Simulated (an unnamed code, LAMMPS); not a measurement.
**Gaps and forces of glassy 59SiO2-41ZnO (mol %) (140 atoms) up the ladder of functionals**

Wanted: a ladder of functionals for glassy 59SiO2-41ZnO (mol %) (140 atoms) at one geometry.

Program: the unnamed code. Level of theory: Kohn-Sham DFT, PBE, PAW (set soft_2), plane waves. Results are calculated unless marked as measured.

## 1. The starting structure

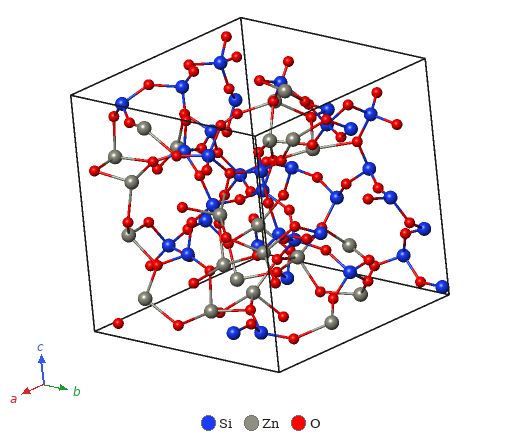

Start, viewed slightly off an axis; silicon blue, zinc grey, oxygen red. Bonds to atoms that aren't drawn are left out. Some periodic images of atoms are drawn too.

The cell holds 140 atoms: 32 Si, 22 Zn and 86 O. Its edges and angles: a = 12.245 Å, b = 12.245 Å, c = 12.245 Å, α = 90.0°, β = 90.0°, γ = 90.0°. 140 atoms (32 Si, 22 Zn, 86 O) placed at random at 3.08 g/cm³, melted at 4000 K for 10 ps at fixed volume with the Morse and Coulomb pair potential with partial charges (Pedone, Malavasi, Menziani, Cormack and Segre, J. Phys. Chem. B 110, 11780 (2006)). Quenched from 4000 K to 300 K at 50 K/ps and fixed volume, held 10 ps at zero pressure, then minimised at fixed cell.

Before any run, some limits are plain. The quench rate of 50 K/ps is orders of magnitude faster than experiment, which tends to freeze in extra defects. The network of bonds at the start is that of the classical potential that made the cell, and needn't be the one that DFT or experiment would give. The Brillouin zone is sampled at Γ only, in a cell whose shortest periodic width is 12 Å.

## 2. The classical run that made the cell

A classical potential makes the cell, at a small fraction of what the same run would cost in DFT.

This step: classical MD, Morse and Coulomb pair potential with partial charges (Pedone, Malavasi, Menziani, Cormack and Segre, J. Phys. Chem. B 110, 11780 (2006)) (LAMMPS 22 Jul 2025 - Update 4).

Contents of in.lmp:

```
# melt-quench of Si32Zn22O86
units metal
atom_style charge
boundary p p p
region box block 0 12.6016 0 12.6016 0 12.6016
create_box 3 box
mass 1 28.0850   # Si
mass 2 65.3800   # Zn
mass 3 15.9990   # O
create_atoms 1 random 32 659200 NULL overlap 1.5 maxtry 2000
create_atoms 2 random 22 659207 NULL overlap 1.5 maxtry 2000
create_atoms 3 random 86 659214 NULL overlap 1.5 maxtry 2000
pair_style hybrid/overlay pedone 5.5 coul/long 8.0
pair_coeff * * coul/long
pair_coeff 1 3 pedone 0.340554 2.006700 2.100000 1   # Si-O
pair_coeff 2 3 pedone 0.001221 3.150679 2.851850 1   # Zn-O
pair_coeff 3 3 pedone 0.042395 1.379316 3.618701 22   # O-O
set type 1 charge 2.4
set type 2 charge 1.2
set type 3 charge -1.2
kspace_style pppm 1.0e-4
neigh_modify delay 0 every 1 check yes
thermo_style custom step time temp pe press density
thermo_modify norm yes
timestep 0.002
thermo 100
min_style cg
minimize 1e-4 1e-4 200 2000
reset_timestep 0
velocity all create 4000 659201 mom yes dist gaussian
fix lim all nve/limit 0.05
fix lan all langevin 4000 4000 0.2 659202 zero yes
thermo 500
run 1000 post no
# [... 10 lines left out ...]
thermo 1666
fix md all npt temp 300 300 0.2 iso 0 0 2
run 5000 post no
unfix md
thermo 100
min_style cg
minimize 0 1e-3 2000 20000
write_dump all custom glass.dump id type xs ys zs modify sort id
```

Started as:

```sh
$ lmp -in in.lmp -log none -nocite
```

Numbers of over 12 decimals in the logs are rounded to 6 here.

The log of the run:

```text
LAMMPS (22 Jul 2025 - Update 4)
Created orthogonal box = (0 0 0) to (12.6016 12.6016 12.6016)
Created 32 atoms
Created 22 atoms
Created 86 atoms
PPPM initialization ...
  G vector (1/distance) = 0.38948481
  grid = 15 15 15
  estimated relative force accuracy = 3.8955332e-05
   Step          Time           Temp          PotEng         Press         Density
         0   0              0             -0.71686973     639646.85      3.0810322
        93   0.186          0             -14.477999     -26246.81       3.0810322
93 steps with 140 atoms
Minimization stats:
  Stopping criterion = energy tolerance
  Energy initial, next-to-last, final =
    -0.716869728330214  -14.4769431932096  -14.4779986821325
  Force two-norm initial, final = 371.01211 2.8506455
  Iterations, force evaluations = 93 115
   Step          Time           Temp          PotEng         Press         Density
         0   0              4000          -14.477999      12113.442      3.0810322
       500   1              1843.7657     -14.293883      7557.3229      3.0810322
      1000   2              2062.5047     -14.324433     -7891.5037      3.0810322
1000 steps with 140 atoms
   Step          Time           Temp          PotEng         Press         Density
[... 2 lines left out ...]
      2499   4.998          4168.8027     -14.030977      13094.616      3.0810322
      3332   6.664          3909.8475     -13.995947      21048.339      3.0810322
      4165   8.33           3647.8705     -14.066652     -11153.835      3.0810322
      4998   9.996          4242.3873     -14.010735      33147.33       3.0810322
      5831   11.662         4219.5878     -14.038177      21877.241      3.0810322
[... 1 line left out ...]
5000 steps with 140 atoms
   Step          Time           Temp          PotEng         Press         Density
[... 12 lines left out ...]
37000 steps with 140 atoms
   Step          Time           Temp          PotEng         Press         Density
[... 3 lines left out ...]
     46648   93.296         289.0075      -14.681984     -3910.2259      3.3191898
     48000   96             300.35396     -14.682232      3302.4177      3.3578979
5000 steps with 140 atoms
   Step          Time           Temp          PotEng         Press         Density
     48000   96             300.35396     -14.682233      3301.9806      3.3578979
     48015   96.03          300.35396     -14.719922      472.99194      3.3578979
15 steps with 140 atoms
Minimization stats:
  Stopping criterion = linesearch alpha is zero
  Energy initial, next-to-last, final =
     -14.6822327881301  -14.7199220211686  -14.7199220211686
  Force two-norm initial, final = 15.359956 0.68919412
  Iterations, force evaluations = 15 63
```

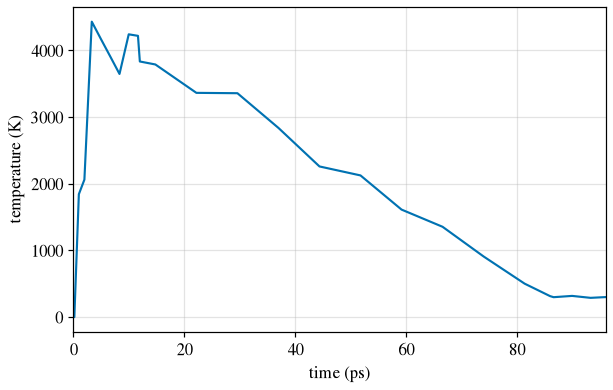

Temperature, plotted against time.

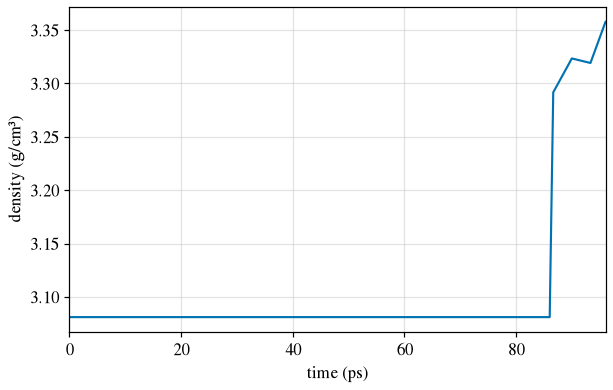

Density against time.

## 3. Plane-wave single point

The first run fixes the reference, at a cutoff of 420 eV.

Contents of input.yaml:

```yaml
crystal:
  lattice:
    - [12.24528, 0.0, 0.0]
    - [0.0, 12.24528, 0.0]
    - [0.0, 0.0, 12.24528]
  atoms:
    - { symbol: Si, position: [0.0999, 0.02325, 0.6879] }
    - { symbol: Si, position: [0.77795, 0.70374, 0.04334] }
    - { symbol: Si, position: [0.68118, 0.28292, 0.70627] }
    - { symbol: Si, position: [0.22772, 0.08714, 0.89836] }
    - { symbol: Si, position: [0.39918, 0.57818, 0.95534] }
    - { symbol: Si, position: [0.84353, 0.12564, 0.93377] }
    - { symbol: Si, position: [0.43111, 0.44977, 0.48727] }
    - { symbol: Si, position: [0.0904, 0.71712, 0.51365] }
    - { symbol: Si, position: [0.19997, 0.30897, 0.01607] }
    - { symbol: Si, position: [0.44592, 0.98886, 0.84637] }
    - { symbol: Si, position: [0.63805, 0.10231, 0.2624] }
    - { symbol: Si, position: [0.89722, 0.62881, 0.81913] }
    - { symbol: Si, position: [0.68032, 0.69752, 0.6941] }
    - { symbol: Si, position: [0.00181, 0.77136, 0.12722] }
    - { symbol: Si, position: [0.43749, 0.20596, 0.69806] }
    - { symbol: Si, position: [0.21364, 0.94017, 0.47102] }
    - { symbol: Si, position: [0.37054, 0.82882, 0.18734] }
    - { symbol: Si, position: [0.1052, 0.77017, 0.7585] }
    - { symbol: Si, position: [0.67617, 0.9894, 0.48089] }
    - { symbol: Si, position: [0.64576, 0.2734, 0.96618] }
    - { symbol: Si, position: [0.07425, 0.27155, 0.43573] }
    - { symbol: Si, position: [0.03151, 0.46247, 0.70138] }
    - { symbol: Si, position: [0.66138, 0.74333, 0.42903] }
    - { symbol: Si, position: [0.3494, 0.76306, 0.79492] }
    - { symbol: Si, position: [0.38229, 0.06799, 0.27841] }
    - { symbol: Si, position: [0.69382, 0.42508, 0.5085] }
    - { symbol: Si, position: [0.45615, 0.62443, 0.31737] }
    - { symbol: Si, position: [0.03321, 0.99938, 0.04356] }
    - { symbol: Si, position: [0.05382, 0.95198, 0.28806] }
    - { symbol: Si, position: [0.31778, 0.22114, 0.47636] }
    - { symbol: Si, position: [0.74811, 0.31141, 0.29728] }
    - { symbol: Si, position: [0.08735, 0.51784, 0.35611] }
    [... 102 atom lines left out ...]
    - { symbol: O, position: [0.72146, 0.32489, 0.42565] }
    - { symbol: O, position: [0.0368, 0.82828, 0.2415] }
    - { symbol: O, position: [0.64064, 0.87359, 0.42496] }
    - { symbol: O, position: [0.36914, 0.93999, 0.25754] }
    - { symbol: O, position: [0.02103, 0.86947, 0.03836] }
    - { symbol: O, position: [0.3797, 0.47539, 0.60224] }
kpoints:
  mp_grid: { grid: [1, 1, 1] }
hamiltonian:
  xc: pbe
scf:
  occupations: { method: gaussian, width: 0.025 }
output:
  forces: true
  stress: true
  populations: true
  dos:
    method: { smearing: { sigma: 0.08 } }
    de: 0.1
    projected: { site_lists: { O: [O], Si: [Si], Zn: [Zn] } }
  eigenvalues: true
  write_density: true
  write_potential: true
  volumetric_format: npy
```

Started as:

```sh
$ dft run input.yaml --threads 4 --pin off --max-ram 15872MiB --backend cpu --events-out ev --progress --plain --runs-dir out
```

The log of the run:

```text
Engine: dft, aarch64-unknown-linux-gnu
Pseudopotentials: kind: paw
Pseudopotential: Si, paw, valence charge 4, recommended cutoff 420 eV (normal), Si.paw
Pseudopotential: Zn, paw, valence charge 12, recommended cutoff 420 eV (normal), Zn.paw
Pseudopotential: O, paw, valence charge 6, recommended cutoff 420 eV (normal), O.paw
[... 5 lines on functional and potentials left out ...]
Crystal: 140 atoms, lattice volume = 1836.142 Å³
Basis set: ecut = 420 eV, 35825 PW (Γ), exchange–correlation on 180×180×180 points (8 copies of the dense FFT grid, shifted against one another)
Bands: 594, of which v1, the nominal top of the filled ones, is band 454 counted from 1 (453 counted from 0)
Symmetry: 1 space group operations
Space group: P1 (ITA 1), of the structure as read, at distance tolerance 1.2e-4 Å
k-points: 1
[... 7 lines on functional and potentials left out ...]
Initial density: superposition of atomic densities (neutral atoms: chi_scale 0, normalization atom), corrected by the library's trained network
Initial wavefunctions: pseudopotential atomic-orbital guess
Functional: x = pbe(κ = 0.804, μ = 0.219515), c = pbe(β = 0.066725)
SCF iter   1: F=—  HF=-142261.919006 eV  |F-HF|=—  |Δ(HF+E_count)|=         —  Δρ=2.25e-3  dr2=1.76e-1  ethr=1.77e-3  ⟨swp⟩=6.0  Hψ=2593  notcnv=0  defer=43
preconditioner: auto → Resta (q_TF=auto, 2.426 Å⁻¹)  ε∞=4.0  [insulator: Δε(μ)=2.567 eV  Ē_g=14.980 eV  σ=0.025 eV  W_gap=1.00  n_scr=460 (ndim 8)  ℏωp=26.1 eV  f_vac=0.157  D(μ)=0.00/eV (n_scr^D=0)  ε∞_Penn≈4.0]
SCF iter   2: F=—  HF=-142261.905082 eV  |F-HF|=—  |Δ(HF+E_count)|=   1.39e-2  Δρ=1.24e-3  dr2=5.35e-2  ethr=1.94e-5  ⟨swp⟩=2.0  Hψ=1014  notcnv=0  defer=133
SCF iter   3: F=—  HF=-142261.900400 eV  |F-HF|=—  |Δ(HF+E_count)|=   4.68e-3  Δρ=6.91e-4  dr2=1.56e-2  ethr=5.89e-6  ⟨swp⟩=2.0  Hψ=849  notcnv=0  defer=133
SCF iter   4: F=—  HF=-142261.896902 eV  |F-HF|=—  |Δ(HF+E_count)|=   3.50e-3  Δρ=2.72e-4  dr2=1.78e-3  ethr=1.72e-6  ⟨swp⟩=2.0  Hψ=850  notcnv=0  defer=133
SCF iter   5: F=—  HF=-142261.896720 eV  |F-HF|=—  |Δ(HF+E_count)|=   1.82e-4  Δρ=1.71e-4  dr2=5.36e-4  ethr=1.96e-7  ⟨swp⟩=2.0  Hψ=844  notcnv=0  defer=133
SCF iter   6: F=—  HF=-142261.896660 eV  |F-HF|=—  |Δ(HF+E_count)|=   5.99e-5  Δρ=5.20e-5  dr2=5.85e-5  ethr=5.91e-8  ⟨swp⟩=2.0  Hψ=844  notcnv=0  defer=133
SCF iter   7: F=—  HF=-142261.901111 eV  |F-HF|=—  |Δ(HF+E_count)|=   4.45e-3  Δρ=2.61e-5  dr2=1.18e-5  ethr=6.44e-9  ⟨swp⟩=2.0  Hψ=1027  notcnv=0  defer=133
SCF iter   8: F=—  HF=-142261.901113 eV  |F-HF|=—  |Δ(HF+E_count)|=   2.19e-6  Δρ=1.16e-5  dr2=2.55e-6  ethr=1.30e-9  ⟨swp⟩=2.0  Hψ=852  notcnv=0  defer=133
SCF iter   9: F=—  HF=-142261.901114 eV  |F-HF|=—  |Δ(HF+E_count)|=   1.43e-6  Δρ=5.74e-6  dr2=5.62e-7  ethr=2.80e-10  ⟨swp⟩=2.0  Hψ=842  notcnv=0  defer=133
SCF iter  10: F=-142261.901114 eV  HF=-142261.901114 eV  |F-HF|=3.96e-8  |Δ(HF+E_count)|=   7.41e-8  Δρ=1.83e-6  dr2=6.84e-8  ethr=1.10e-11  ⟨swp⟩=15.0  Hψ=5471  notcnv=0
SCF 1 converged in 10 iterations: F = -142261.901114 eV  dr2 = 6.84e-8
  greatest PAW one-centre occupation: 0.992 electrons in one spin orbital (limit 2), on the Zn atom at site 43 (counted from 0), in its partial waves of l = 2
SCF converged after 10 iterations
Free energy (F): -142261.901114 eV
Harris-Foulkes:  -142261.901114 eV  (|F-HF|=3.96e-8)
Internal energy: -142261.901114 eV  (E = F + TS)
E sigma→0 (E₀):  -142261.901114 eV
Fermi energy:    5.539452 eV
--- Per-component energies (eV) ---
  E_band       = -2463.417997
  E_kinetic    = 19651.329562
  E_local      = -91544.960070  (includes V_loc(G=0)·N_el)
  E_nonlocal   = 18579.580643
  E_hartree    = 36906.069859
  E_xc         = -11155.240737
  E_vxc        = -10773.785902  (∫ρ·V_xc dr)
  E_paw        = -70425.020867  (= ΣΔE_a)
  E_vpaw       = -12187.942895  (= ΣTr[D̂ρ^β])
  E_aug_tail   = 0.211783  (compensation charges beyond the density's cutoff)
  E_ewald      = -44273.871287
  E_smearing   = -0.000000  (= −TS)
  E_closure    = -0.000000  (closes the sum)
  Σ components = -142261.901114   (vs F -142261.901114, Δ=0.00e0)
--- Forces (eV/Å), atoms counted from 1 ---
  atom   1  Si     1.47981541    -1.97940269     0.04256481
  atom   2  Si     1.46684622    -0.44813666    -1.38467545
  atom   3  Si    -0.87098342    -0.21840965     0.49442450
  atom   4  Si    -0.69896085    -0.72561283    -0.78016133
  atom   5  Si    -0.71632300     1.73537229    -0.80367046
  atom   6  Si     0.21233025     1.25213384    -0.13570882
  atom   7  Si     1.49843713    -0.27875236    -0.94767530
  atom   8  Si     0.03906448     0.78934583     0.54429897
  atom   9  Si    -0.11787275    -0.25956335     0.61589575
  atom  10  Si    -1.52132037    -0.46042587    -0.75564299
  atom  11  Si    -0.41165849     0.09616363     0.85527984
  atom  12  Si    -0.12322768     0.29032912    -0.61432829
  atom  13  Si     0.11613512     0.12265111    -0.15045355
  atom  14  Si    -0.15299588     2.26923683    -0.05219920
[...]
atom 139  O      0.20332753    -0.74129320    -0.87775652
  atom 140  O     -1.17561798     0.58567799     2.07122014
  max |Σ_I F_I| component: 2.62e-5 eV/Å
--- Stress (GPa, compression-positive) ---
        6.198931      -0.721106      -0.860129
       -0.721107       6.124431      -0.794127
       -0.860129      -0.794128       5.858899
  P = ⅓ Tr σ = 6.0608 GPa (60.608 kbar)
--- Band table (eV) ---
  k-point 0: bands = ["-16.7905", "-16.6376", "-16.4901", "-16.2988", [... 578 levels ...], "14.4534", "14.4834", "14.4944", "14.5352", "14.5876", "14.6042", "14.6595", "14.6854", "14.6905", "14.7012", "14.7387", "14.7567"]
--- Löwdin populations: 140 sites ---
  site symbol       q [e]
     0     Si      2.2334
     1     Si      2.2778
     2     Si      2.2367
[...]
139      O      7.0007
  spilling = 0.011243 (of n_electrons = 908.000000)
```

The job ended after 70 s (4 threads of Arm Neoverse V1, shared host; peak memory 3 GiB; 4.5 min of CPU time).

Numbers from this run:

```yaml
free_energy: -142261.9011 eV
free_energy_per_atom: -1016.1564 eV/atom
scf_cycles: 10
pressure: 6.061 GPa
r_m_s_force_component: 0.8895 eV/Å
longest_force: 3.195 eV/Å
fermi_energy: 5.539 eV
spacing_of_highest_filled_and_lowest_empty_level: 2.432 eV
spilling_of_the_projection: 0.01124
```

The r.m.s. force component of 0.89 eV/Å and the pressure of 6.1 GPa set the scale for the differences below.

(Part 1 of 4 ends here.)

[Logs are printed without paths, hosts, clocks, repeated set-up lines and the standing remarks that a program may print on its own settings, such as how far it seeks lower states.]

[Hosts, paths, dates, database ids (printed as entryN), source tags and the programs' standing remarks are cut or masked in the printed files.]
